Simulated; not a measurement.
# Charge state −2 of C_O in Li3VO4 (Pmn2_1), part 2 of 2

One charge state (−2) of a substitutional impurity in Li3VO4 (Pmn2_1), run in a cell of 64 host atoms with 1 O taken out and 1 C put in.

Plane-wave PAW DFT, PBEsol and r2SCAN; relaxation and single points of a defect supercell at fixed charge in a uniform background.

So far: Starting point; Geometry, PBEsol.

## 2. Geometry, PBEsol (continued)

Level of this step: plane-wave PAW DFT, PBEsol; relaxation of all atoms of a defect supercell at fixed charge in a uniform background.

Relaxation path:

| step | energy less that of the first step (eV) | largest force component (eV/Å) |
| --- | --- | --- |
| 1 | 0.0000 | 2.5405 |
| 2 | -1.1041 | 1.3297 |
| 3 | -1.6472 | 0.6217 |
| 4 | -1.6956 | 0.2897 |
| 5 | -1.7207 | 0.1188 |
| 6 | -1.7291 | 0.1801 |
| 7 | -1.7313 | 0.0734 |
| 8 | -1.7317 | 0.0374 |
| 9 | -1.7319 | 0.0122 |

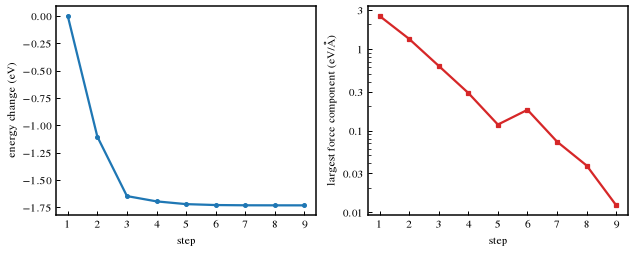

Energy and largest force along the relaxation.

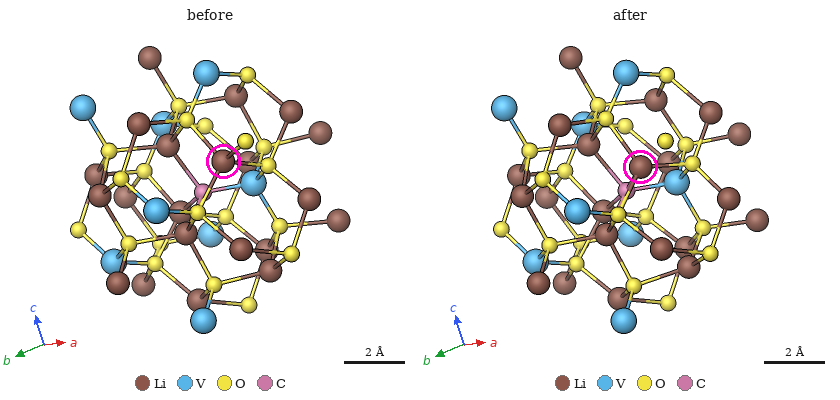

Before and after: the atoms that start within 5 Å of the centre. Li13, which moves most, is ringed if it is among them. Bonds to atoms that aren't drawn are left out.

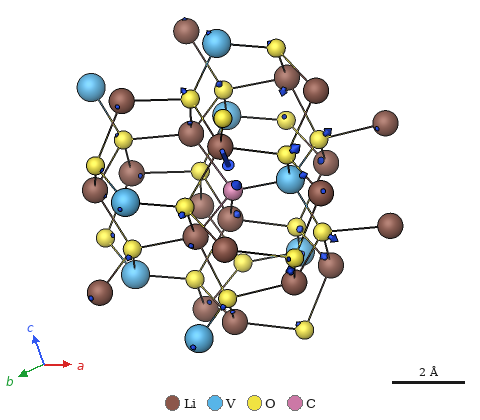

Displacements in the relaxation from the typed sites near the centre, exaggerated, the mean shift taken out; the longest in the cell stands for 0.55 Å.

The atoms that moved most (Å, from the sites as typed, ahead of the random displacement, the mean shift of all atoms taken out):

| atom | dx | dy | dz | length |
| --- | --- | --- | --- | --- |
| Li13 | -0.054 | 0.032 | 0.542 | 0.545 |
| O61 | -0.091 | 0.078 | -0.135 | 0.180 |
| C52 | -0.048 | 0.024 | -0.163 | 0.172 |
| O47 | -0.135 | -0.013 | 0.004 | 0.136 |
| O56 | -0.035 | 0.127 | 0.022 | 0.134 |
| Li5 | 0.086 | 0.088 | 0.022 | 0.125 |
| Li12 | -0.027 | -0.115 | 0.010 | 0.119 |
| Li4 | 0.063 | 0.011 | -0.096 | 0.115 |

The largest force component ends at 0.0122 eV/Å, within the tolerance of 0.02 eV/Å. The energy fell by 1.73 eV, counted from the randomly displaced start.

Neighbours of C52 at the end:

| atom | distance (Å) |
| --- | --- |
| V32 | 1.724 |
| Li10 | 2.003 |
| Li24 | 2.020 |
| Li16 | 2.057 |
| Li13 | 2.257 |
| O61 | 2.788 |
| O56 | 2.911 |
| O47 | 2.919 |

## 3. Levels and charges at this geometry

This run also reports how far each state near the gap is spread.

qm2.point/input.yaml

```yaml
crystal:
  checkpoint: "../qm2.relax.run"
  host: checkpoint
total_charge: -2
basis:
  ecutwfc: 420
  xc_grid: 2
hamiltonian:
  xc: pbesol
kpoints:
  mp_grid: { grid: [1, 1, 1] }
scf:
  occupations: { method: fermi_dirac, width: 0.01 }
  max_iter: 80
output:
  forces: true
  eigenvalues: true
  charged_corrections:
    epsilon: [3.25, 3.13, 3.33]
    static_epsilon: [6.65, 6.29, 7.7]
    defect_position: [0.645462, 0.66861, 0.702971]
  eigenstates: { localisation: true }
  populations: true
checkpoint:
  read: "../qm2.relax.run"
  write: "../qm2.point.run"
  compress: false
  write_wavefunctions: false
  write_every: 100000
```

The run is started by

```console
dft run input.yaml --threads 2 --pin off --max-ram 3768MiB --backend cpu --events-out ev --progress --plain --runs-dir out
```

Numbers of over 12 decimals in the logs are rounded to 6 here.

Log:

```text
[...]
crystal.checkpoint: the structure is that of <dir>, a `relax` run, at its step 9: its result, under pbesol at a charge of -2 e; 64 atoms read, 0 with a starting moment; crystal.structure_sha256 for this input is
[...]
Crystal: 64 atoms, lattice volume = 670.475 Å³
Basis set: ecut = 420 eV, 13091 PW (Γ), exchange–correlation on 144×144×144 points (8 copies of the dense FFT grid, shifted against one another)
Bands: 248, of which v1, the nominal top of the filled ones, is band 184 counted from 1 (183 counted from 0)
Symmetry: 1 space group operations
[...]
k-points: 1
[...]
Stability of the state it starts from, as read at its close in the unpolarized treatment: not read negative (Ritz values of 1 − χ₀K, real part plus size of imaginary part, from 1.2 to 1.3, by its mixing steps under no symmetry)
[...]
iter 1 solved again at ethr=6.60e-12 eV; its pass at ethr=3.10e-3 eV (dr2=2.43e-8 eV) is discarded
[...]
SCF iter   2: F=-45641.119428 eV  HF=-45641.119428 eV  |F-HF|=2.33e-9  |Δ(HF+E_count)|=   7.62e-6  Δρ=1.23e-6  dr2=1.15e-8  ethr=6.59e-12  ⟨swp⟩=3.0  Hψ=609  notcnv=0
SCF 1 converged in 2 iterations: F = -45641.119428 eV  dr2 = 1.15e-8
[...]
SCF converged after 2 iterations
Free energy (F): -45641.119428 eV
[...]
Internal energy: -45641.119428 eV  (E = F + TS)
E sigma→0 (E₀):  -45641.119428 eV
Fermi energy:    6.485196 eV
[...]
--- Forces (eV/Å), atoms counted from 1 ---
  atom   1  Li    -0.00288883    -0.00394004    -0.00255306
  atom   2  Li    -0.00094799     0.00020265    -0.00085320
  [... 7 atoms left out ...]
  atom  10  Li    -0.00186978    -0.00059279    -0.00277432
  [... 2 atoms left out ...]
  atom  13  Li     0.00431690    -0.00373647    -0.00208435
  [... 2 atoms left out ...]
  atom  16  Li     0.00075177     0.00119527     0.01010517
  [... 7 atoms left out ...]
  atom  24  Li     0.00315072     0.00313223    -0.00054153
  [... 7 atoms left out ...]
  atom  32  V     -0.00673005    -0.00181157     0.00632658
  [... 11 atoms left out ...]
  atom  44  O      0.00130762    -0.00253874     0.00053120
  [... 2 atoms left out ...]
  atom  47  O      0.00246024     0.00349766    -0.00250206
  [... 4 atoms left out ...]
  atom  52  C     -0.00268055     0.00004920    -0.01218615
  [... 3 atoms left out ...]
  atom  56  O     -0.00117315    -0.00269898    -0.00226283
  [... 4 atoms left out ...]
  atom  61  O      0.00138813    -0.00111530     0.00333482
  [... 3 atoms left out ...]
  max |Σ_I F_I| component: 1.43e-5 eV/Å
[...]
F Makov-Payne    = n/a  (the rows are of the electrons' constant alone; dft place-levels tells what screens the charge)
[...]
--- Band table (eV) ---
[...]
--- Löwdin populations: 64 sites ---
  site symbol       q [e]
     0     Li      2.2699
     1     Li      2.2666
  [... 7 atoms left out ...]
     9     Li      2.3066
  [... 2 atoms left out ...]
    12     Li      2.2670
  [... 2 atoms left out ...]
    15     Li      2.3025
  [... 7 atoms left out ...]
    23     Li      2.3066
  [... 7 atoms left out ...]
    31      V     11.9653
  [... 11 atoms left out ...]
    43      O      6.8167
  [... 2 atoms left out ...]
    46      O      7.0071
  [... 4 atoms left out ...]
    51      C      5.2325
  [... 3 atoms left out ...]
    55      O      7.0091
  [... 4 atoms left out ...]
    60      O      6.9841
  [... 3 atoms left out ...]
  spilling = 0.006617 (of n_electrons = 368.000000)
```

The job ended after 6.6 s (2 threads of Arm Neoverse V1, shared host; peak memory 0.87 GiB).

States next to the filling edge at the first k-point, on the run's own zero (eigenstates.tsv). The participation number counts the atoms that a state is spread over, of 64; bands count from 0.

| spin | band | energy (eV) | occupation | participation | largest share on | share |
| --- | --- | --- | --- | --- | --- | --- |
| both | 178 | 3.256 | 2.00 | 6.4 | O61 | 0.26 |
| both | 179 | 3.287 | 2.00 | 5.9 | O56 | 0.30 |
| both | 180 | 3.682 | 2.00 | 4.3 | O47 | 0.32 |
| both | 181 | 5.774 | 2.00 | 3.2 | C52 | 0.48 |
| both | 182 | 5.920 | 2.00 | 4.3 | C52 | 0.43 |
| both | 183 | 6.035 | 2.00 | 4.0 | C52 | 0.45 |
| both | 184 | 6.937 | 0.00 | 3.9 | V31 | 0.48 |
| both | 185 | 6.956 | 0.00 | 3.6 | V31 | 0.51 |
| both | 186 | 7.033 | 0.00 | 5.5 | V30 | 0.39 |
| both | 187 | 7.047 | 0.00 | 4.8 | V30 | 0.42 |
| both | 188 | 7.091 | 0.00 | 10.4 | V25 | 0.19 |

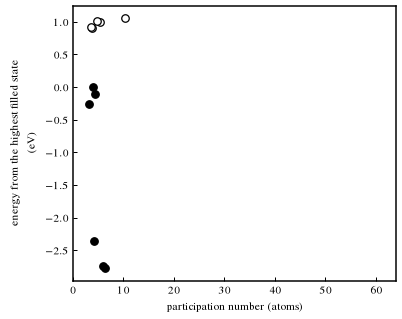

States next to the filling edge at the first k-point: energy against spread. Filled marks are occupied, open marks empty.

Under PBEsol at the zone centre alone, the highest filled state is spread over 4 of 64 atoms, and the lowest empty one, 0.90 eV above it, is spread over 4 of 64 atoms.

Valence electrons by atom (Löwdin), nearest atoms first, with the excess over far atoms of the same element, which can also hold differences between inequivalent host sites (the log counts sites from 0):

| atom | distance from the centre (Å) | electrons | excess |
| --- | --- | --- | --- |
| C52 | 0.17 | 5.233 | - |
| V32 | 1.83 | 11.965 | 0.262 |
| Li16 | 1.89 | 2.303 | 0.035 |
| Li10 | 2.01 | 2.307 | 0.039 |
| Li24 | 2.02 | 2.307 | 0.039 |
| Li13 | 2.42 | 2.267 | -0.001 |
| O56 | 2.95 | 7.009 | 0.186 |
| O61 | 2.96 | 6.984 | 0.161 |

## 4. Single point on the relaxed structure, r2SCAN

r2SCAN on the same structure is run to see how far the result rests on the functional, though not on the errors that semilocal functionals share. This run also reports how far each state near the gap is spread.

qm2.r2scan/input.yaml, as its differences from qm2.point/input.yaml of step 3:

```diff
@@ -5,6 +5,6 @@
 basis:
-  ecutwfc: 420
+  ecutwfc: 500
   xc_grid: 2
 hamiltonian:
-  xc: pbesol
+  xc: r2scan
 kpoints:
@@ -24,4 +24,3 @@
 checkpoint:
-  read: "../qm2.relax.run"
-  write: "../qm2.point.run"
+  write: "../qm2.r2scan.run"
   compress: false
```

Log:

```text
[...]
Crystal: 64 atoms, lattice volume = 670.475 Å³
Basis set: ecut = 500 eV, 16989 PW (Γ), exchange–correlation on 144×144×144 points (8 copies of the dense FFT grid, shifted against one another)
Bands: 248, of which v1, the nominal top of the filled ones, is band 184 counted from 1 (183 counted from 0)
Symmetry: 1 space group operations
[...]
k-points: 1
[...]
SCF iter   1: F=—  HF=-46201.676667 eV  |F-HF|=—  |Δ(HF+E_count)|=         —  Δρ=4.09e-2  dr2=1.81e1  dr2_τ=3.18e0  ethr=1.77e-3  ⟨swp⟩=6.0  Hψ=908  notcnv=0
[...]
SCF iter  15: F=-46199.684207 eV  HF=-46199.684207 eV  |F-HF|=3.20e-8  |Δ(HF+E_count)|=   4.65e-8  Δρ=2.23e-6  dr2=4.87e-8  dr2_τ=2.02e-9  ethr=2.72e-11  ⟨swp⟩=9.0  Hψ=1266  notcnv=0
SCF 1 converged in 15 iterations: F = -46199.684207 eV  dr2 = 4.87e-8
[...]
SCF converged after 15 iterations
Free energy (F): -46199.684207 eV
[...]
[... 2 atoms left out ...]
  atom  47  O     -0.12658157    -0.03375941     0.03959053
  [... 4 atoms left out ...]
  atom  52  C     -0.22390568     0.12380817    -0.04086330
[...]
atom  56  O     -0.02537801     0.13105495     0.03514143
[...]
atom  61  O     -0.02738818     0.02122787    -0.15247897
[...]
max |Σ_I F_I| component: 1.95e-3 eV/Å
[...]
--- Band table (eV) ---
[...]
--- Löwdin populations: 64 sites ---
  site symbol       q [e]
     0     Li      2.2557
     1     Li      2.2523
[...]
9     Li      2.2915
[...]
12     Li      2.2535
[...]
15     Li      2.2873
[...]
23     Li      2.2911
[...]
31      V     11.8778
[...]
43      O      6.8568
[...]
46      O      7.0546
  [... 4 atoms left out ...]
    51      C      5.2823
  [... 3 atoms left out ...]
    55      O      7.0570
  [... 4 atoms left out ...]
    60      O      7.0324
  [... 3 atoms left out ...]
  spilling = 0.006177 (of n_electrons = 368.000000)
[key lines of the parts left out:]
Fermi energy:    6.485801 eV
```

It took 36 s on 2 threads; peak memory 1.1 GiB; 71 s of CPU time.

Under r2SCAN at the zone centre alone the largest force component on this structure is 0.38 eV/Å, so it isn't at rest in these settings.

Under r2SCAN at the zone centre alone, the highest filled state is spread over 4 of 64 atoms, and the lowest empty one, 0.97 eV above it, is spread over 3 of 64 atoms.

From the caveats of place-levels on the PBEsol run of this state at the zone centre alone, each cut to its opening words:

- charge −2: how wide its charge is, is not read beside other atoms or cores, and a band state would take no correction
- charge −2: its only k-point is the zone centre, where a defect's energies can be off by tenths of an eV or more
- charge −2: the far atoms show a dipole or second moment of the defect's charge, for which the correction takes or leaves out 0.113 eV: further moments aren't read, and [...]

## 5. Results

```json
{
 "charge": "−2",
 "total moment": "none, the run has no spin polarisation",
 "energy gained in the first finished relaxation of this state as set up": "1.73 eV, from the randomly displaced start",
 "largest displacement from the ideal sites (PBEsol)": "0.55 Å",
 "neighbours of C52 (PBEsol)": "V 1.72, Li 2.00, Li 2.02, Li 2.06, Li 2.26, O 2.79 Å",
 "correction by place-levels, image charge and alignment (PBEsol)": "1.26 eV",
 "move of C52 off its site": "0.17 Å",
 "highest filled state at the first k-point (PBEsol, zone centre alone)": "spread over 4 of 64 atoms",
 "lowest empty state at the first k-point (PBEsol, zone centre alone)": "0.90 eV above it, spread over 4 of 64 atoms",
 "highest filled state at the first k-point (r2SCAN, zone centre alone)": "spread over 4 of 64 atoms",
 "lowest empty state at the first k-point (r2SCAN, zone centre alone)": "0.97 eV above it, spread over 3 of 64 atoms"
}
```

What this shows: At charge −2 the cell relaxes by 1.73 eV from its start (a figure that depends in part on that start) in its first finished relaxation; after the last one (PBEsol) atoms stand up to 0.55 Å from the ideal sites; at the first k-point (PBEsol, zone centre alone) the highest filled state is spread over 4 of 64 atoms and the lowest empty one lies 0.90 eV above it. place-levels (PBEsol) holds charge −2 at 0 μB, and puts (−1/−2) at 3.91 eV above the valence top, with a gap of 4.12 eV. The energy fell by 1.732 eV from the randomly displaced start; against the sites as typed, Li13 ends farthest off, by 0.55 Å, once the mean shift is taken out. Filled and empty levels lie under 1 eV apart, and no spin-polarised run was made, so a triplet could lie lower. Limits (PBEsol results): sampling at the zone centre alone can move energies of charged and open-shell states by tenths of an eV or more in cells of this size; PBEsol makes the gap too small and tends to spread out bound carriers.

[Logs are printed without paths, hosts, clocks, repeated set-up lines and the standing remarks that a program may print on its own settings, such as how far it seeks lower states.]

[Hosts, paths, dates, database ids (printed as entryN), source tags and the programs' standing remarks are cut or masked in the printed files.]

[A defect's name tells the site on which it was built; relaxed atoms can leave that site.]

[For some hosts the program warned that the k-mesh of the response run may be too coarse for force constants and the static dielectric constant; such warnings are not shown here.]
